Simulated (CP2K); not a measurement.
System: RuRh, space group P-6m2 (No. 187).

The given structure:
```cif
data_structure
_symmetry_space_group_name_H-M 'P 1'
_symmetry_Int_Tables_number 1
_cell_length_a 2.7094
_cell_length_b 2.7094
_cell_length_c 4.2984
_cell_angle_alpha 90.000
_cell_angle_beta 90.000
_cell_angle_gamma 120.000
_cell_volume 27.33
loop_
_atom_site_label
_atom_site_type_symbol
_atom_site_fract_x
_atom_site_fract_y
_atom_site_fract_z
_atom_site_occupancy
Rh1 Rh 0.66667 0.33333 0.00000 1
Ru1 Ru 0.00000 0.00000 0.50000 1
```

How it was computed, with CP2K 2026.2: DFT in Gaussian orbitals with a plane-wave density, no spin polarisation; energies at scaled volumes of the given cell, shape and fractions fixed, counted from the fit's minimum, third-order Birch-Murnaghan fit. Level: PBE.

k mesh 11×11×6; occupations Fermi–Dirac; smearing width 0.05 eV; potentials GTH PBE with UZH TZVP basis; density cutoff 6123 eV; program settings ngrids 4, basis sets Rh TZVP-MOLOPT-PBE-GTH-q17, basis sets Ru TZVP-MOLOPT-PBE-GTH-q16, cutoff ry 450 Ry, rel cutoff ry 60 Ry.

Describe the result: the energy and pressure against volume. The volume takes the values 12.84, 13.12, 13.39, 13.66, 13.94, 14.21, 14.48 Å³/atom.

A third-order Birch–Murnaghan fit gives V0 = 14.01 Å³/atom, B0 = 287 GPa and B′ = 5.0. The energy is 103 meV/atom at volume 12.84 Å³/atom and 14 meV/atom at 14.48 Å³/atom; the lowest computed point is at volume 13.94 Å³/atom (0 meV/atom), and no other minimum shows. The pressure falls from 30.88 GPa at volume 12.84 Å³/atom to −8.85 GPa at 14.48 Å³/atom, and changes sign near 14.01 Å³/atom.

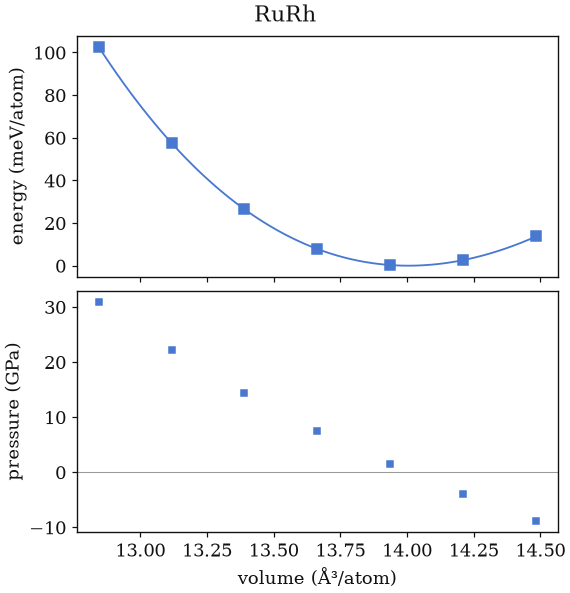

Note: shape and atomic fractions are frozen while scaling, which makes layered, chain and framework solids too stiff.

A run of the PBE equation of state behind this (2 atoms in its input) took 16 min on one thread of Arm Neoverse V1. The host was shared with other jobs.
